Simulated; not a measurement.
# C3H5N: one molecule under many settings, part 2 of 2

Gaussian basis; the settings change from run to run. The steps go on from the part before.

## (6) RPA/cc-pVTZ-DK

Options: atoms shaken by 0.15 Å.

File in.yaml:

```yaml
crystal:
  periodic: [false, false, false]
  atoms:
    - {symbol: C, position_ang: [0.108081, 0.959653, 0.006644]}
    - {symbol: C, position_ang: [0.620973, -0.310602, -0.447791]}
    - {symbol: C, position_ang: [0.425023, -1.305091, 0.409163]}
    - {symbol: N, position_ang: [-0.093116, -1.481859, -0.596819]}
    - {symbol: H, position_ang: [-1.273265, 1.292032, -0.899602]}
    - {symbol: H, position_ang: [-1.119088, 0.929503, 0.836361]}
    - {symbol: H, position_ang: [0.463969, 1.870593, 0.272369]}
    - {symbol: H, position_ang: [1.042284, -0.095080, -1.431162]}
    - {symbol: H, position_ang: [0.715161, -2.138453, 1.125132]}
basis:
  gaussian: {orbitals: cc-pVTZ-DK}
hamiltonian: {xc: {name: HF}}
correlation: {method: rpa}
```

Run with:

```
> dft run in.yaml --threads 2 --pin off --events-out ev --progress --plain --max-ram 4352MiB
```

Standard output:

```text
Functional definition: HF
  name "HF"
  cite "Fock, Z. Phys. 61, 126 (1930) doi:10.1007/BF01340294"
  parent pbe
  exchange = exact_x
  correlation = 0
1079 factors; integrals over basis functions are off by at most 8.2e-4 eV
mean field evaluation 1: about -4643.3428 eV, gradient 3.2e1 eV
mean field evaluation 2: about -4643.3465 eV, gradient 3.2e1 eV
mean field evaluation 4: about -4646.2844 eV, gradient 3.9e0 eV
mean field evaluation 8: about -4646.3526 eV, gradient 2.2e-1 eV
mean field -4646.35301150 eV, -170.7503237614 hartree, gradient 2.9e-6 eV, S^2 0.000000; 0 other end points of the search recorded, 0 dependent functions left out; unrestricted orbitals would lower it
mean field evaluation 16: about -4646.3140 eV, gradient 3.3e0 eV
4 core orbitals not correlated: weight in the atoms' cores, before any rotation towards them, 1.000 or more for the frozen orbitals, at most 0.000 for the correlated occupied ones
reference -4646.35301150 eV, -170.7503237614 hartree; 11, 11 occupied and 175, 175 virtual orbitals, 1079 factors
Total energy: -4668.83452998 eV, -171.5765043271 hartree
Relativity: scalar
```

It took 3.1 s on 2 threads of Arm Neoverse V1, shared host.

## (7) B97M-V/cc-pVTZ

Set apart from the defaults: a point charge of 1.00 e beside it.

File in.yaml:

```yaml
crystal:
  periodic: [false, false, false]
  atoms:
    - {symbol: C, position_ang: [-0.374687, 1.038382, 0.045818]}
    - {symbol: C, position_ang: [0.323152, -0.205506, -0.415590]}
    - {symbol: C, position_ang: [0.413032, -1.403731, 0.383607]}
    - {symbol: N, position_ang: [-0.473691, -1.505678, -0.488755]}
    - {symbol: H, position_ang: [-0.921055, 1.506450, -0.777724]}
    - {symbol: H, position_ang: [-1.086811, 0.814228, 0.842289]}
    - {symbol: H, position_ang: [0.343994, 1.769948, 0.426539]}
    - {symbol: H, position_ang: [1.035893, -0.069837, -1.227444]}
    - {symbol: H, position_ang: [0.828473, -1.990556, 1.194157]}
basis:
  gaussian: {orbitals: cc-pVTZ, point_charges: [{charge: 1.00, position_ang: [4.884, 0.416, 0.582]}]}
hamiltonian: {xc: {name: B97M-V}}
output: {forces: true}
```

Same command.

Standard output, shortened:

```text
Functional definition: B97M-V
  name "B97M-V"
  cite "Mardirossian & Head-Gordon, J. Chem. Phys. 142, 074111 (2015) doi:10.1063/1.4907719"
  cite "Becke, J. Chem. Phys. 107, 8554 (1997) doi:10.1063/1.475007"
  cite "Vydrov & Van Voorhis, J. Chem. Phys. 133, 244103 (2010) doi:10.1063/1.3521275"
  # Of w^i u^j: cxij and so on, Table III.
[...]
  gx(w, u) = cx00 + cx01*u + cx02*u^2 + (cx10 + cx11*u)*w
  gss(w, u) = css00 + css02*u^2 + css10*w + (css32*w^3 + css42*w^4)*u^2
  gos(w, u) = cos00 + cos01*u + cos03*u^3 + cos10*w + cos32*w^3*u^2
[...]
      + integral(e_c_pw_mod_opposite_spin*gos(b97_w_opposite, b97_u_opposite)) + vv10(b, c)
967 factors; their error is unknown
[...]
mean field -4681.74404953 eV, -172.0509204200 hartree, gradient 4.3e-5 eV, S^2 0.000000; 0 other end points of the search recorded, 0 dependent functions left out
[...]
reference -4681.74409898 eV, -172.0509222376 hartree; 15, 15 occupied and 175, 175 virtual orbitals, 967 factors
Total energy: -4681.74409898 eV, -172.0509222376 hartree
Atom 0 at    -0.374687     1.038382     0.045818 Å, force    -0.100171     0.029232    -0.037190 eV/Å
Atom 1 at     0.323152    -0.205506    -0.415590 Å, force     0.190051     0.165389     0.074585 eV/Å
Atom 2 at     0.413032    -1.403731     0.383607 Å, force     0.124305    -0.094407     0.154640 eV/Å
Atom 3 at    -0.473691    -1.505678    -0.488755 Å, force    -0.023194    -0.068639    -0.036299 eV/Å
Atom 4 at    -0.921055     1.506450    -0.777724 Å, force     0.125226    -0.079050     0.205588 eV/Å
Atom 5 at    -1.086811     0.814228     0.842289 Å, force     0.163534     0.060421    -0.177478 eV/Å
Atom 6 at     0.343994     1.769948     0.426539 Å, force    -0.157887    -0.059872    -0.048692 eV/Å
Atom 7 at     1.035893    -0.069837    -1.227444 Å, force    -0.143804    -0.014287     0.007905 eV/Å
Atom 8 at     0.828473    -1.990556     1.194157 Å, force    -0.163956     0.053379    -0.124668 eV/Å
Dipole moment:     0.121431     0.118786     0.242944 e Å
```

Run time: 10 s. Hardware: 2 threads of Arm Neoverse V1, shared host.

Largest force 0.263 eV/Å, dipole 1.42 D.

## (8) wPBEh/def2-mTZVP

in.yaml, as its differences from that of step 7:

```diff
@@ -13,4 +13,4 @@
 basis:
-  gaussian: {orbitals: cc-pVTZ, point_charges: [{charge: 1.00, position_ang: [4.884, 0.416, 0.582]}]}
-hamiltonian: {xc: {name: B97M-V}}
+  gaussian: {orbitals: def2-mTZVP}
+hamiltonian: {xc: {name: wPBEh}}
 output: {forces: true}
```

The command is unchanged.

Standard output, shortened:

```text
Functional definition: wPBEh
  name "wPBEh"
  cite "Heyd, Scuseria & Ernzerhof, J. Chem. Phys. 118, 8207 (2003) doi:10.1063/1.1564060"
  cite "Krukau, Vydrov, Izmaylov & Scuseria, J. Chem. Phys. 125, 224106 (2006) doi:10.1063/1.2404663"
  cite "Heyd & Scuseria, J. Chem. Phys. 120, 7274 (2004) doi:10.1063/1.1668634"
  cite "Ernzerhof & Perdew, J. Chem. Phys. 109, 3313 (1998) doi:10.1063/1.476928"
  cite "Perdew, Burke & Ernzerhof, Phys. Rev. Lett. 77, 3865 (1996) doi:10.1103/PhysRevLett.77.3865"
  parent pbe
[...]
862 factors; integrals over basis functions are off by at most 1.0e-3 eV
101 factors; integrals over basis functions are off by at most 2.9e-7 eV
[...]
mean field -4676.39744688 eV, -171.8544363966 hartree, gradient 3.4e-5 eV, S^2 0.000000; 0 other end points of the search recorded, 0 dependent functions left out
[...]
reference -4676.39748387 eV, -171.8544377561 hartree; 15, 15 occupied and 76, 76 virtual orbitals, 862 factors
Total energy: -4676.39748387 eV, -171.8544377561 hartree
Atom 0 at    -0.374687     1.038382     0.045818 Å, force     0.015110     0.004472    -0.014102 eV/Å
Atom 1 at     0.323152    -0.205506    -0.415590 Å, force     0.033926     0.054157     0.015957 eV/Å
Atom 2 at     0.413032    -1.403731     0.383607 Å, force     0.101780     0.033866     0.084502 eV/Å
Atom 3 at    -0.473691    -1.505678    -0.488755 Å, force    -0.137917    -0.104871    -0.101662 eV/Å
Atom 4 at    -0.921055     1.506450    -0.777724 Å, force    -0.000653     0.000879     0.011576 eV/Å
Atom 5 at    -1.086811     0.814228     0.842289 Å, force     0.002679     0.017362    -0.006132 eV/Å
Atom 6 at     0.343994     1.769948     0.426539 Å, force    -0.010772     0.001659     0.003643 eV/Å
Atom 7 at     1.035893    -0.069837    -1.227444 Å, force    -0.003562     0.014059    -0.004937 eV/Å
Atom 8 at     0.828473    -1.990556     1.194157 Å, force    -0.000591    -0.021583     0.011156 eV/Å
Dipole moment:     0.319975     0.176156     0.275668 e Å
```

It took 1.8 s on 2 threads of Arm Neoverse V1, shared host.

Largest force 0.201 eV/Å, dipole 2.20 D.

## (9) PBE0-DH/def2-TZVP

in.yaml, as its differences from that of step 8:

```diff
@@ -13,4 +13,3 @@
 basis:
-  gaussian: {orbitals: def2-mTZVP}
-hamiltonian: {xc: {name: wPBEh}}
-output: {forces: true}
+  gaussian: {orbitals: def2-TZVP}
+hamiltonian: {xc: {name: PBE0-DH}}
```

Launched as before.

Standard output, shortened:

```text
Functional definition: PBE0-DH
  name "PBE0-DH"
  cite "Brémond & Adamo, J. Chem. Phys. 135, 024106 (2011) doi:10.1063/1.3604569"
  cite "Perdew, Burke & Ernzerhof, Phys. Rev. Lett. 77, 3865 (1996) doi:10.1103/PhysRevLett.77.3865"
[...]
1040 factors; integrals over basis functions are off by at most 9.9e-4 eV
[...]
mean field -4673.58397438 eV, -171.7510431893 hartree, gradient 4.1e-6 eV, S^2 0.000000; 0 other end points of the search recorded, 0 dependent functions left out
4 core orbitals not correlated: weight in the atoms' cores, before any rotation towards them, 1.000 or more for the frozen orbitals, at most 0.000 for the correlated occupied ones
reference -4673.58399141 eV, -171.7510438151 hartree; 11, 11 occupied and 139, 139 virtual orbitals, 1040 factors
second order -22.88230389 eV of doubles, -0.00000000 eV of singles
Total energy: -4676.44427939 eV, -171.8561574599 hartree
```

Run time: 3.4 s. Hardware: 2 threads of Arm Neoverse V1, shared host.

## (10) wPBEh/ANO-RCC-VTZP

Options: density fitting with def2-universal-jkfit.

in.yaml, as its differences from that of step 9:

```diff
@@ -13,3 +13,3 @@
 basis:
-  gaussian: {orbitals: def2-TZVP}
-hamiltonian: {xc: {name: PBE0-DH}}
+  gaussian: {orbitals: ANO-RCC-VTZP, fitting: {mean_field: def2-universal-jkfit}}
+hamiltonian: {xc: {name: wPBEh}}
```

Same command.

Standard output, shortened:

```text
Functional definition: wPBEh
  name "wPBEh"
  cite "Heyd, Scuseria & Ernzerhof, J. Chem. Phys. 118, 8207 (2003) doi:10.1063/1.1564060"
  cite "Krukau, Vydrov, Izmaylov & Scuseria, J. Chem. Phys. 125, 224106 (2006) doi:10.1063/1.2404663"
  cite "Heyd & Scuseria, J. Chem. Phys. 120, 7274 (2004) doi:10.1063/1.1668634"
  cite "Ernzerhof & Perdew, J. Chem. Phys. 109, 3313 (1998) doi:10.1063/1.476928"
  cite "Perdew, Burke & Ernzerhof, Phys. Rev. Lett. 77, 3865 (1996) doi:10.1103/PhysRevLett.77.3865"
  parent pbe
[...]
392 factors; integrals over basis functions are off by at most 4.8e-1 eV
392 factors; integrals over basis functions are off by at most 3.1e-7 eV
[...]
mean field -4679.09037189 eV, -171.9533995657 hartree, gradient 2.6e-5 eV, S^2 0.000000; 0 other end points of the search recorded, 0 dependent functions left out
reference -4679.09042449 eV, -171.9534014984 hartree; 15, 15 occupied and 175, 175 virtual orbitals, 392 factors
Total energy: -4679.09042449 eV, -171.9534014984 hartree
Relativity: scalar
```

Wall time 4 s (2 threads of Arm Neoverse V1, shared host).

## (11) The runs in one table

| level | charge | multiplicity | geometry | functions | energy (eV) | time |
| --- | --- | --- | --- | --- | --- | --- |
| wPBEh/x2c-TZVPPall | 0 | 1 | shaken | 194 | -4678.584 | 3.3 s |
| wB97X/cc-pVDZ | 0 | 1 | shaken | 81 | -4678.885 | 3.2 s |
| RPA/def2-TZVPP | 0 | 1 | relaxed, point charge | 194 | -4673.969 | 3.3 s |
| B97M-V/x2c-TZVPPall | 0 | 1 | relaxed | 194 | -4683.994 | 8 s |
| RPA/cc-pVTZ-DK | 0 | 1 | shaken | 190 | -4668.835 | 3.1 s |
| B97M-V/cc-pVTZ | 0 | 1 | relaxed, point charge | 190 | -4681.744 | 10 s |
| wPBEh/def2-mTZVP | 0 | 1 | relaxed | 91 | -4676.397 | 1.8 s |
| PBE0-DH/def2-TZVP | 0 | 1 | relaxed | 154 | -4676.444 | 3.4 s |
| wPBEh/ANO-RCC-VTZP | 0 | 1 | relaxed | 190 | -4679.090 | 4 s |

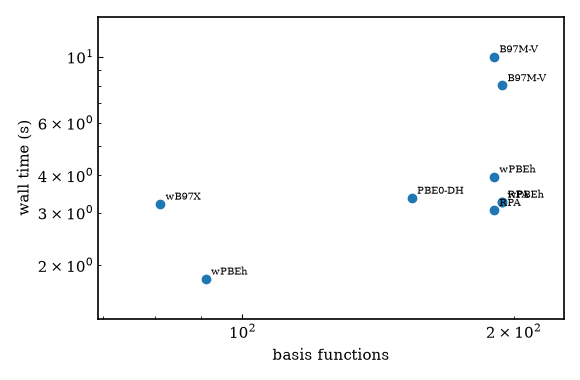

Wall time against the number of basis functions (shared host).

## (12) What came out

The summary covers parts 1 to 2.

```
                                         quantity                    value
                                             runs                        9
                                         quickest  wPBEh/def2-mTZVP, 1.8 s
                                          slowest     B97M-V/cc-pVTZ, 10 s
spread of total energies, same state and geometry                   7.6 eV
                  dipole, same state and geometry           2.08 to 2.20 D
```

B97M-V/cc-pVTZ took 6 times as long as wPBEh/def2-mTZVP. The jobs differ in tasks and options as well as level. Total energies at one charge and spin differ by 8 eV between levels, so only differences within one level mean anything. At the PBE0-D4/def2-TZVP geometry and in the same state, runs without warnings or point charges leave forces up to 0.22 eV/Å (B97M-V/x2c-TZVPPall), against 6.0 eV/Å where the atoms were moved.
